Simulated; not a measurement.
# N$_{2}$: single-point calculation

- system: N$_{2}$
- method: RHF-CCSD(T), frozen core/def2-TZVPPD

The input adds 8 ghost centres (basis functions without nuclei or electrons, not drawn) at the places of a partner molecule, so the energy is that in the basis of the pair. The geometry: rigid move from PBE0-D4/def2-TZVP.

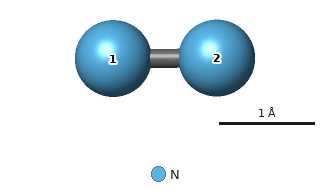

Figure 1. The structure (ball-and-stick view, seen at a tilt; atoms are numbered from 1 in the order of the input). Bond lengths as drawn: N–N 1.09 Å.

Input
```yaml
crystal:
  periodic: [false, false, false]
  atoms:
    - {symbol: N, position_ang: [-0.034169, 0.630004, -3.482823]}
    - {symbol: N, position_ang: [-0.625361, 0.108073, -4.234487]}
basis:
  gaussian:
    orbitals: "def2-TZVPPD.json"
    ghost_atoms:
      - {symbol: C, position_ang: [0.014641, -0.283484, 1.564732]}
      - {symbol: Si, position_ang: [0.085763, 0.145279, -0.254962]}
      - {symbol: H, position_ang: [-0.698052, -1.091020, 1.746139]}
      - {symbol: H, position_ang: [-0.295208, 0.581486, 2.155353]}
      - {symbol: H, position_ang: [0.993367, -0.607374, 1.925576]}
      - {symbol: H, position_ang: [0.506285, -1.036586, -1.055776]}
      - {symbol: H, position_ang: [1.056806, 1.244990, -0.499899]}
      - {symbol: H, position_ang: [-1.250114, 0.583885, -0.742755]}
correlation: {method: ccsd_t}
```

Run as:
```bash
dft run in.yaml --threads 4 --pin off --events-out ev --progress --plain --max-ram 9574MiB
```

Output
```
Functional definition: HF
  name "HF"
  cite "Fock, Z. Phys. 61, 126 (1930) doi:10.1007/BF01340294"
  parent pbe
  exchange = exact_x
  correlation = 0
1503 factors; integrals over basis functions are off by at most 9.6e-4 eV
mean field evaluation 1: about -2965.4615 eV, gradient 1.1e1 eV
mean field evaluation 2: about -2965.4639 eV, gradient 1.1e1 eV
mean field evaluation 4: about -2965.7664 eV, gradient 4.6e-1 eV
mean field evaluation 8: about -2965.7670 eV, gradient 2.6e-5 eV
mean field -2965.76695828 eV, -108.9899254478 hartree, gradient 8.5e-7 eV, S^2 0.000000; 0 other end points of the search recorded, 0 dependent functions left out
2 core orbitals not correlated: weight in the atoms' cores, before any rotation towards them, 1.000 or more for the frozen orbitals, at most 0.000 for the correlated occupied ones
reference -2965.76695828 eV, -108.9899254478 hartree; 5, 5 occupied and 254, 254 virtual orbitals, 1503 factors
second order -10.11370152 eV of doubles, -0.00000000 eV of singles
cycle   1  -9.66984731 eV  change    4.4e-1 eV  update   8.1e-2
cycle   2  -10.02197360 eV  change   -3.5e-1 eV  update   2.4e-2
cycle   3  -10.08412944 eV  change   -6.2e-2 eV  update   9.8e-3
cycle   4  -10.08675009 eV  change   -2.6e-3 eV  update   2.3e-3
cycle   5  -10.08869864 eV  change   -1.9e-3 eV  update   6.0e-4
cycle   6  -10.08871744 eV  change   -1.9e-5 eV  update   1.3e-4
cycle   7  -10.08878935 eV  change   -7.2e-5 eV  update   2.9e-5
cycle   8  -10.08880292 eV  change   -1.4e-5 eV  update   8.7e-6
cycle   9  -10.08879987 eV  change    3.0e-6 eV  update   2.4e-6
```

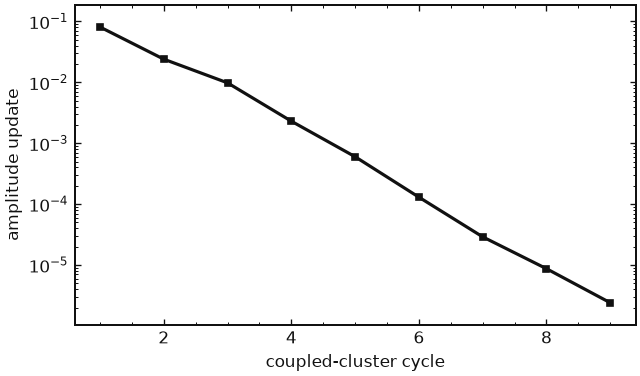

Figure 2. Convergence of the coupled-cluster equations: amplitude update against the coupled-cluster cycle. The residual falls at every step.

```
perturbative correction -0.49737450 eV, -0.0182781756 hartree
Total energy: -2976.35313265 eV, -109.3789601802 hartree
```

Results in brief

| quantity | value |
| --- | --- |
| outcome | converged |
| total energy | −2976.3531 eV |
| mean-field energy | −2965.7670 eV |
| CCSD correlation | −10.0888 eV |
| (T) correction | −0.4974 eV |
| T1 diagnostic | 0.013 |
| SCF solution under orbital rotations | stable |
| hardware | 4 threads of Arm Neoverse V2, 23 GiB of memory available, shared host |
| wall time | 30 s (CPU time 1.9 min) |
| peak memory | 6.1 GiB |
